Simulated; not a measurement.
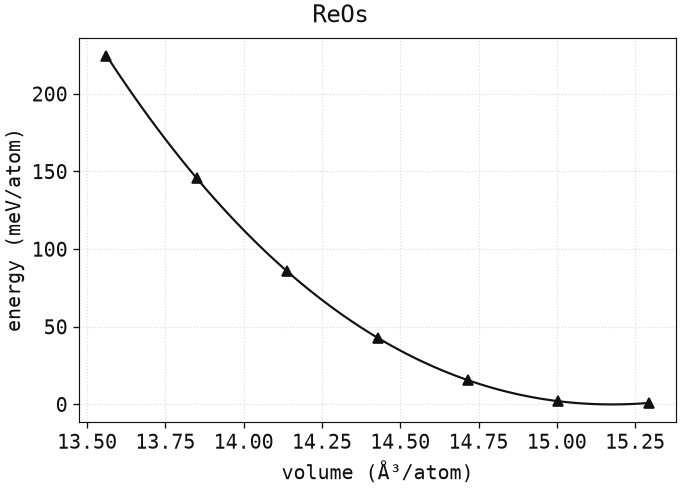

Plotted: energy against volume for ReOs, space group P-6m2 (No. 187).

Starting cell:
```cif
data_structure
_symmetry_space_group_name_H-M 'P 1'
_symmetry_Int_Tables_number 1
_cell_length_a 2.7573
_cell_length_b 2.7573
_cell_length_c 4.3824
_cell_angle_alpha 90.000
_cell_angle_beta 90.000
_cell_angle_gamma 120.000
_cell_volume 28.86
loop_
_atom_site_label
_atom_site_type_symbol
_atom_site_fract_x
_atom_site_fract_y
_atom_site_fract_z
_atom_site_occupancy
Os1 Os 0.00000 0.00000 0.00000 1
Re1 Re 0.66667 0.33333 0.50000 1
```

How it was computed, with an electronic-structure code: plane-wave DFT, no spin polarisation; energies at scaled volumes of the given cell, shape and fractions fixed, counted from the fit's minimum, third-order Birch-Murnaghan fit. Level: BLYP.

- k mesh: 11×11×6
- occupations: Methfessel–Paxton
- smearing width: 0.05 eV
- potentials: built-in PAW
- wave cutoff: 420 eV
- density cutoff: 1680 eV

From this curve and the settings, what does the calculation give for the pressure at the same points?

The pressure falls from 49.61 GPa at volume 13.56 Å³/atom to −2.56 GPa at 15.29 Å³/atom, and changes sign near 15.18 Å³/atom.

```json
{"volume (Å³/atom)": "13.56", "pressure (GPa)": "49.61"}
{"volume (Å³/atom)": "13.85", "pressure (GPa)": "38.38"}
{"volume (Å³/atom)": "14.14", "pressure (GPa)": "28.32"}
{"volume (Å³/atom)": "14.43", "pressure (GPa)": "19.29"}
{"volume (Å³/atom)": "14.72", "pressure (GPa)": "11.20"}
{"volume (Å³/atom)": "15.00", "pressure (GPa)": "3.94"}
{"volume (Å³/atom)": "15.29", "pressure (GPa)": "-2.56"}
```

Limits of the calculation: the functional was run on potentials made for another functional; shape and atomic fractions are frozen while scaling, which makes layered, chain and framework solids too stiff.

Timing: the BLYP equation of state behind this (2 atoms in its input) took 6.6 s of wall time on 2 threads of Intel Xeon 6975P-C (Granite Rapids). The host was shared with other jobs. The program was a development build.
